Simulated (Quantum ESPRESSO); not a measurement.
# Magnetic state of FeGe from several starts

Does FeGe prefer parallel or opposed moments, or none?

Main program and level: Quantum ESPRESSO 7.5; PBE; plane waves with GBRV 1.5 PBE potentials, no spin-orbit coupling.

## (1) Starting point

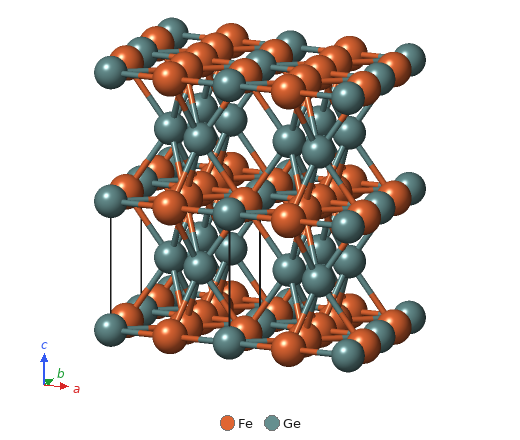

Start, viewed slightly off an axis; iron orange, germanium teal. 2×2×2 cells are drawn. Some periodic images of atoms are drawn too.

The cell comes from Materials Project 2023-11-01, a database of computed structures, and need not be the stable phase.

The settings of this session are cheaper than careful work needs (see the inputs), so it shows what such settings give, not the properties of the crystal.

## (2) Run 1, typed as ferro +++

The signs are those of the starting moments on the seeded atoms, the atoms that are given a moment.

ASE passes magmoms on as starting_magnetization. pw.x reads values of 1 or more as Bohr magnetons; where all are smaller, it reads them as fractions of the valence charge.

Contents of pw.py:

```python
from ase import Atoms
from ase.calculators.espresso import Espresso, EspressoProfile

atoms = Atoms(['Fe', 'Fe', 'Fe', 'Ge', 'Ge', 'Ge'],
    cell=[[4.99760234, 0.0, 0.0],
         [-2.49880117, 4.32805058, 0.0],
         [0.0, 0.0, 4.11576135]],
    scaled_positions=[[0.5, 0.0, 0.0],
         [0.5, 0.5, 0.0],
         [0.0, 0.5, 0.0],
         [0.0, 0.0, 0.0],
         [0.33333333, 0.66666667, 0.5],
         [0.66666667, 0.33333333, 0.5]],
    pbc=True,
    magmoms=[2.8, 2.8, 2.8, 0.0, 0.0, 0.0])
input_data = {
    'control': {'calculation': 'scf', 'prefix': 'pwscf', 'outdir': './tmp', 'disk_io': 'nowf'},
    'system': {'ecutwfc': 24.0, 'ecutrho': 168.0, 'nbnd': 61, 'occupations': 'smearing', 'smearing': 'fd', 'degauss': 0.00734986, 'nspin': 2},
    'electrons': {'conv_thr': 1.2e-08, 'electron_maxstep': 150, 'mixing_beta': 0.3},
}
atoms.calc = Espresso(
    profile=EspressoProfile(command='mpirun -n 2 pw.x -nk 2', pseudo_dir='pseudo'),
    pseudopotentials={'Fe': 'fe_pbe_v1.5.uspp.F.UPF', 'Ge': 'ge_pbe_v1.4.uspp.F.UPF'},
    input_data=input_data,
    kpts=(6, 6, 6),
    koffset=(0, 0, 0))
atoms.get_potential_energy()
energy = atoms.calc.results['free_energy']
print(f'free energy: {energy:.6f} eV')
print('site moments (muB):', atoms.get_magnetic_moments().round(3))
```

On the command line:

```console
OMP_NUM_THREADS=1 python3 pw.py > pw.log
```

The log of the run:

```text
free energy: -18922.409647 eV
site moments (muB): [ 1.512  1.512  1.512 -0.079 -0.052 -0.052]

--- espresso.pwo ---
Program PWSCF v.7.5 starts

Warning: card &CELL ignored
Warning: card &FCP ignored
Warning: card &RISM ignored

     Message from routine setup:
     using ibrav=0 with symmetry is DISCOURAGED, use correct ibrav instead

     K-points division:     npool     =       2
     Subspace diagonalization in iterative solution of the eigenvalue problem:

     G-vector sticks info
     --------------------
     sticks:   dense  smooth     PW     G-vecs:    dense   smooth      PW
     Sum        1039     583    187                22119     9559    1675

     Using Slab Decomposition

     bravais-lattice index     =            0
     lattice parameter (alat)  =       9.4441  a.u.
     unit-cell volume          =     600.7597 (a.u.)^3
     number of atoms/cell      =            6
     number of atomic types    =            2
     number of electrons       =        90.00
     number of Kohn-Sham states=           61
     kinetic-energy cutoff     =      24.0000  Ry
     charge density cutoff     =     168.0000  Ry
     scf convergence threshold =      1.2E-08
     mixing beta               =       0.3000
     number of iterations used =            8  plain     mixing
     Exchange-correlation=  SLA  PW   PBX  PBC
                           (   1   4   3   4   0   0   0)

     celldm(1)=   9.444100  celldm(2)=   0.000000  celldm(3)=   0.000000
     celldm(4)=   0.000000  celldm(5)=   0.000000  celldm(6)=   0.000000

     crystal axes: (cart. coord. in units of alat)
               a(1) = (   1.000000   0.000000   0.000000 )
               a(2) = (  -0.500000   0.866025   0.000000 )
               a(3) = (   0.000000   0.000000   0.823547 )

     reciprocal axes: (cart. coord. in units 2 pi/alat)
               b(1) = (  1.000000  0.577350 -0.000000 )
               b(2) = (  0.000000  1.154701  0.000000 )
               b(3) = (  0.000000 -0.000000  1.214260 )

     PseudoPot. # 1 for Fe read from file:
     fe_pbe_v1.5.uspp.F.UPF
     Pseudo is Ultrasoft + core correction, Zval = 16.0
     Generated by new atomic code, or converted to UPF format
     Using radial grid of  861 points,  6 beta functions with:
                l(1) =   0
                l(2) =   0
                l(3) =   1
                l(4) =   1
                l(5) =   2
                l(6) =   2
     Q(r) pseudized with  8 coefficients,  rinner =    1.000   1.000   1.000
                                                       1.000   1.000

     PseudoPot. # 2 for Ge read from file:
     ge_pbe_v1.4.uspp.F.UPF
     Pseudo is Ultrasoft + core correction, Zval = 14.0
     Generated by new atomic code, or converted to UPF format
     Using radial grid of  873 points,  6 beta functions with:
                l(1) =   0
                l(2) =   0
                l(3) =   1
                l(4) =   1
                l(5) =   2
                l(6) =   2
     Q(r) pseudized with  8 coefficients,  rinner =    1.400   1.400   1.400
                                                       1.400   1.400

     atomic species   valence    mass     pseudopotential
     Fe               16.00    55.84500     Fe( 1.00)
     Ge               14.00    72.63000     Ge( 1.00)

     Starting magnetic structure
     atomic species   magnetization
     Fe              0.175
     Ge              0.000

     24 Sym. Ops., with inversion, found

   Cartesian axes

     site n.     atom                  positions (alat units)
         1        Fe     tau(   1) = (   0.5000000   0.0000000   0.0000000  )
         2        Fe     tau(   2) = (   0.2500000   0.4330127   0.0000000  )
         3        Fe     tau(   3) = (  -0.2500000   0.4330127   0.0000000  )
         4        Ge     tau(   4) = (   0.0000000   0.0000000   0.0000000  )
         5        Ge     tau(   5) = (  -0.0000000   0.5773503   0.4117736  )
         6        Ge     tau(   6) = (   0.5000000   0.2886751   0.4117736  )

     number of k points=    28  Fermi-Dirac smearing, width (Ry)=  0.0073
                       cart. coord. in units 2pi/alat
        k(    1) = (   0.0000000   0.0000000   0.0000000), wk =   0.0046296
        k(    2) = (   0.0000000   0.0000000   0.2023766), wk =   0.0092593
        k(    3) = (   0.0000000   0.0000000   0.4047532), wk =   0.0092593
        k(    4) = (   0.0000000   0.0000000  -0.6071298), wk =   0.0046296
        k(    5) = (   0.0000000   0.1924501   0.0000000), wk =   0.0277778
        [... 23 further k-points ...]

     Dense  grid:    22119 G-vectors     FFT dimensions: (  40,  40,  36)

     Smooth grid:     9559 G-vectors     FFT dimensions: (  30,  30,  25)

     Check: negative core charge=   -0.000041
     Generating pointlists ...
     new r_m :   0.2062 (alat units)  1.9478 (a.u.) for type    1
     new r_m :   0.2062 (alat units)  1.9478 (a.u.) for type    2

     Initial potential from superposition of free atoms

     starting charge      86.9974, renormalised to      90.0000
     Starting wfcs are   66 randomized atomic wfcs

     Self-consistent Calculation

     iteration #  1     ecut=    24.00 Ry     beta= 0.30
     Davidson diagonalization with overlap
     ethr =  1.00E-02,  avg # of iterations =  4.5

     total energy              =   -1390.44215232 Ry
     estimated scf accuracy    <       3.80948280 Ry

     total magnetization       =     4.63 Bohr mag/cell
     absolute magnetization    =     5.34 Bohr mag/cell

     iteration #  2     ecut=    24.00 Ry     beta= 0.30
     Davidson diagonalization with overlap
     ethr =  4.23E-03,  avg # of iterations =  2.3

     total energy              =   -1390.52158478 Ry
     estimated scf accuracy    <       1.68302069 Ry

     total magnetization       =     5.41 Bohr mag/cell
     absolute magnetization    =     6.09 Bohr mag/cell

     iteration #  3     ecut=    24.00 Ry     beta= 0.30
     Davidson diagonalization with overlap
     ethr =  1.87E-03,  avg # of iterations =  2.0

     total energy              =   -1390.67454199 Ry
     estimated scf accuracy    <       0.73741889 Ry

     total magnetization       =     4.79 Bohr mag/cell
     absolute magnetization    =     5.61 Bohr mag/cell

     [... further iterations left out ...]

     iteration # 12     ecut=    24.00 Ry     beta= 0.30
     Davidson diagonalization with overlap
     ethr =  4.24E-09,  avg # of iterations =  2.0

     total energy              =   -1390.77155502 Ry
     estimated scf accuracy    <       0.00000052 Ry

     total magnetization       =     4.21 Bohr mag/cell
     absolute magnetization    =     5.00 Bohr mag/cell

     iteration # 13     ecut=    24.00 Ry     beta= 0.30
     Davidson diagonalization with overlap
     ethr =  5.82E-10,  avg # of iterations =  2.0

     total energy              =   -1390.77156611 Ry
     estimated scf accuracy    <       0.00000017 Ry

     total magnetization       =     4.21 Bohr mag/cell
     absolute magnetization    =     5.00 Bohr mag/cell

     iteration # 14     ecut=    24.00 Ry     beta= 0.30
     Davidson diagonalization with overlap
     ethr =  1.86E-10,  avg # of iterations =  2.5

     total energy              =   -1390.77157281 Ry
     estimated scf accuracy    <       0.00000002 Ry

     total magnetization       =     4.21 Bohr mag/cell
     absolute magnetization    =     4.99 Bohr mag/cell

     iteration # 15     ecut=    24.00 Ry     beta= 0.30
     Davidson diagonalization with overlap
     ethr =  2.78E-11,  avg # of iterations =  2.0

     Magnetic moment per site  (integrated on atomic sphere of radius R)
     atom   1 (R=0.206)  charge= 14.5805  magn=  1.5118
     atom   2 (R=0.206)  charge= 14.5805  magn=  1.5118
     atom   3 (R=0.206)  charge= 14.5805  magn=  1.5118
     atom   4 (R=0.206)  charge= 11.8888  magn= -0.0787
     atom   5 (R=0.206)  charge= 11.9088  magn= -0.0524
     atom   6 (R=0.206)  charge= 11.9088  magn= -0.0524

     End of self-consistent calculation

     [... lines left out ...]
     the Fermi energy is    14.0924 ev

!    total energy              =   -1390.77157856 Ry
     estimated scf accuracy    <          2.9E-09 Ry
     smearing contrib. (-TS)   =      -0.01193736 Ry
     internal energy E=F+TS    =   -1390.75964120 Ry

     The total energy is F=E-TS. E is the sum of the following terms:
     one-electron contribution =    -809.26363523 Ry
     hartree contribution      =     471.72724147 Ry
     xc contribution           =    -261.95116318 Ry
     ewald contribution        =    -791.27208426 Ry

     total magnetization       =     4.21 Bohr mag/cell
     absolute magnetization    =     4.99 Bohr mag/cell

     convergence has been achieved in  15 iterations

=------------------------------------------------------------------------------=
   JOB DONE.
=------------------------------------------------------------------------------=
```

Run time: 49 s. Hardware: 2 MPI ranks of Arm Neoverse V2, shared host; peak memory 0.33 GiB.

Spin moment in the atom's sphere by atom:

| atom | spin moment in the atom's sphere (μB) |
| --- | --- |
| Fe1 | 1.51 |
| Fe2 | 1.51 |
| Fe3 | 1.51 |
| Ge4 | -0.08 |
| Ge5 | -0.05 |
| Ge6 | -0.05 |

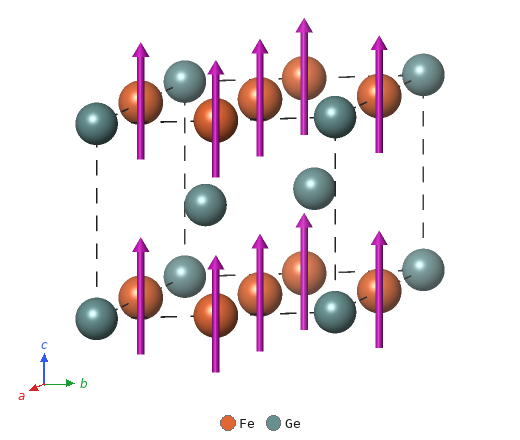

Spin moment in the atom's sphere as arrows, the longest 1.51 μB. Up and down stand for the sign. Arrows give size and sign along the axis of quantisation, drawn up and down the page. Some periodic images of atoms are drawn too.

Numbers from this step:

```
smearing term TS       : 0.1624 eV
magnetization          : 4.21 μB
absolute magnetization : 4.994 μB
final state            : ferromagnetic
```

## (3) Run 2 (ferri ++−)

pw.py, as its differences from that of step 2:

```diff
@@ -14,6 +14,6 @@
     pbc=True,
-    magmoms=[2.8, 2.8, 2.8, 0.0, 0.0, 0.0])
+    magmoms=[2.8, 2.8, -2.8, 0.0, 0.0, 0.0])
 input_data = {
     'control': {'calculation': 'scf', 'prefix': 'pwscf', 'outdir': './tmp', 'disk_io': 'nowf'},
-    'system': {'ecutwfc': 24.0, 'ecutrho': 168.0, 'nbnd': 61, 'occupations': 'smearing', 'smearing': 'fd', 'degauss': 0.00734986, 'nspin': 2},
+    'system': {'ecutwfc': 24.0, 'ecutrho': 168.0, 'nbnd': 58, 'occupations': 'smearing', 'smearing': 'fd', 'degauss': 0.00734986, 'nspin': 2},
     'electrons': {'conv_thr': 1.2e-08, 'electron_maxstep': 150, 'mixing_beta': 0.3},
```

Contents of espresso.pwi:

```
&CONTROL
   calculation      = 'scf'
   outdir           = './tmp'
   prefix           = 'pwscf'
   disk_io          = 'nowf'
   pseudo_dir       = 'pseudo'
/
&SYSTEM
   nbnd             = 58
   ecutwfc          = 24.0
   ecutrho          = 168.0
   occupations      = 'smearing'
   degauss          = 0.00734986
   smearing         = 'fd'
   nspin            = 2
   starting_magnetization(1) = 2.8
   starting_magnetization(2) = -2.8
   starting_magnetization(3) = 0.0
   ntyp             = 3
   nat              = 6
   ibrav            = 0
/
&ELECTRONS
   electron_maxstep = 150
   conv_thr         = 1.2e-08
   mixing_beta      = 0.3
/
&IONS
/
&CELL
/
&FCP
/
&RISM
/
ATOMIC_SPECIES
Fe  55.845 fe_pbe_v1.5.uspp.F.UPF
Fe1 55.845 fe_pbe_v1.5.uspp.F.UPF
Ge  72.63 ge_pbe_v1.4.uspp.F.UPF

K_POINTS automatic
6 6 6  0 0 0

CELL_PARAMETERS angstrom
4.99760234000000 0.00000000000000 0.00000000000000
-2.49880117000000 4.32805058000000 0.00000000000000
0.00000000000000 0.00000000000000 4.11576135000000

ATOMIC_POSITIONS angstrom
Fe  2.4988011700 0.0000000000 0.0000000000  
Fe  1.2494005850 2.1640252900 0.0000000000  
Fe1 -1.2494005850 2.1640252900 0.0000000000  
Ge  0.0000000000 0.0000000000 0.0000000000  
Ge  -0.0000000250 2.8853670678 2.0578806750  
Ge  2.4988011950 1.4426835122 2.0578806750
```

On the command line:

```console
OMP_NUM_THREADS=1 python3 pw.py > pw.log
```

The log of the run:

```text
     [... lines left out ...]
AssertionError: ((2, 0), 52)
(The script ended with an error from the calculator.)
--- espresso.pwo ---
Program PWSCF v.7.5 starts
     [... lines left out ...]
     number of atoms/cell      =            6
     [... lines left out ...]
     number of electrons       =        90.00
     number of Kohn-Sham states=           58
     kinetic-energy cutoff     =      24.0000  Ry
     charge density cutoff     =     168.0000  Ry
     scf convergence threshold =      1.2E-08
     [... lines left out ...]
      8 Sym. Ops., with inversion, found
     [... lines left out ...]
     number of k points=    52  Fermi-Dirac smearing, width (Ry)=  0.0073
     [... lines left out ...]
     iteration #150     ecut=    24.00 Ry     beta= 0.30
     [... lines left out ...]
     estimated scf accuracy    <       0.00022214 Ry
     total magnetization       =     1.68 Bohr mag/cell
     absolute magnetization    =     4.48 Bohr mag/cell
     [... lines left out ...]
     convergence NOT achieved after 150 iterations: stopping
[key lines of the parts left out:]
total energy              =   -1390.74385101 Ry
```

It took 15 min on 2 MPI ranks; peak memory 0.39 GiB.

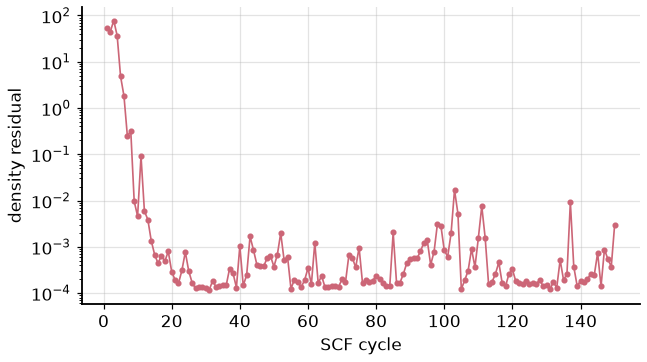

Residual by cycle in this run.

No converged result was reached; the numbers in the log don't describe the system.

After 150 cycles the residual stands at 0.0030, against 1.6e-4 at cycle 76 and a least value of 1.2e-4.

## (4) Run 3 (no spin polarisation)

pw.py, as its differences from that of step 3:

```diff
@@ -13,7 +13,6 @@
          [0.66666667, 0.33333333, 0.5]],
-    pbc=True,
-    magmoms=[2.8, 2.8, -2.8, 0.0, 0.0, 0.0])
+    pbc=True)
 input_data = {
     'control': {'calculation': 'scf', 'prefix': 'pwscf', 'outdir': './tmp', 'disk_io': 'nowf'},
-    'system': {'ecutwfc': 24.0, 'ecutrho': 168.0, 'nbnd': 58, 'occupations': 'smearing', 'smearing': 'fd', 'degauss': 0.00734986, 'nspin': 2},
+    'system': {'ecutwfc': 24.0, 'ecutrho': 168.0, 'nbnd': 57, 'occupations': 'smearing', 'smearing': 'fd', 'degauss': 0.00734986},
     'electrons': {'conv_thr': 1.2e-08, 'electron_maxstep': 150, 'mixing_beta': 0.3},
@@ -29,2 +28 @@
 print(f'free energy: {energy:.6f} eV')
-print('site moments (muB):', atoms.get_magnetic_moments().round(3))
```

On the command line:

```console
OMP_NUM_THREADS=1 python3 pw.py > pw.log
```

The log of the run:

```text
     [... lines left out ...]
free energy: -18921.773736 eV
--- espresso.pwo ---
Program PWSCF v.7.5 starts
     [... lines left out ...]
     number of atoms/cell      =            6
     [... lines left out ...]
     number of electrons       =        90.00
     number of Kohn-Sham states=           57
     kinetic-energy cutoff     =      24.0000  Ry
     charge density cutoff     =     168.0000  Ry
     scf convergence threshold =      1.2E-08
     [... lines left out ...]
     24 Sym. Ops., with inversion, found
     [... lines left out ...]
     number of k points=    28  Fermi-Dirac smearing, width (Ry)=  0.0073
     [... lines left out ...]
     iteration # 11     ecut=    24.00 Ry     beta= 0.30
     [... lines left out ...]
     the Fermi energy is    13.8133 ev
!    total energy              =   -1390.72483997 Ry
     estimated scf accuracy    <          5.2E-09 Ry
     smearing contrib. (-TS)   =      -0.02780757 Ry
     [... lines left out ...]
     convergence has been achieved in  11 iterations
```

Wall time 18 s (2 MPI ranks); peak memory 0.29 GiB; 35 s of CPU time.

Numbers from this step:

```yaml
smearing_term_ts: 0.3783 eV
final_state: non-magnetic (no spin polarisation)
```

## (5) Energies of the orders

An order is kept where moments of 0.15 μB or more survive with the typed signs; meshes match where a doubled cell samples the same k points as the first cell.

Orders:

| start | final state | typed order kept | energy over the lowest (meV a seeded atom) | largest site moment (μB) | net moment (μB a cell of the first run) | mesh matched | CPU time (s) |
| --- | --- | --- | --- | --- | --- | --- | --- |
| ferro +++ | ferromagnetic | yes | 0 | 1.512 | 4.21 | yes | 97.41 |
| no spin polarisation | non-magnetic | - | 212 | 0 | 0 | yes | 35.18 |

## (6) Outcome

```json
{"state of the parallel start": "ferromagnetic (from ferro +++)", "largest site moment": "1.51 μB", "state without moments": "212 meV a seeded atom higher"}
```

**Reading.** No opposed start converged, so the orders are not ranked. Energies are free energies at an electronic temperature of 1160 K, which lowers moments and differences where the moments are itinerant. The cutoff lies under the 40 Ry that these files are usually run at.

[Logs and program files are shortened in this print: banners, set-up blocks, solver, clock and traceback lines can be left out without a mark of their own.]

[Logs are printed without paths, hosts, clocks, repeated set-up lines and the standing remarks that a program may print on its own settings, such as how far it seeks lower states.]

[Hosts, paths, dates, database ids (printed as entryN), source tags and the programs' standing remarks are cut or masked in the printed files.]

[Where a cell is said to come from a database of computed structures, the database is the Materials Project.]
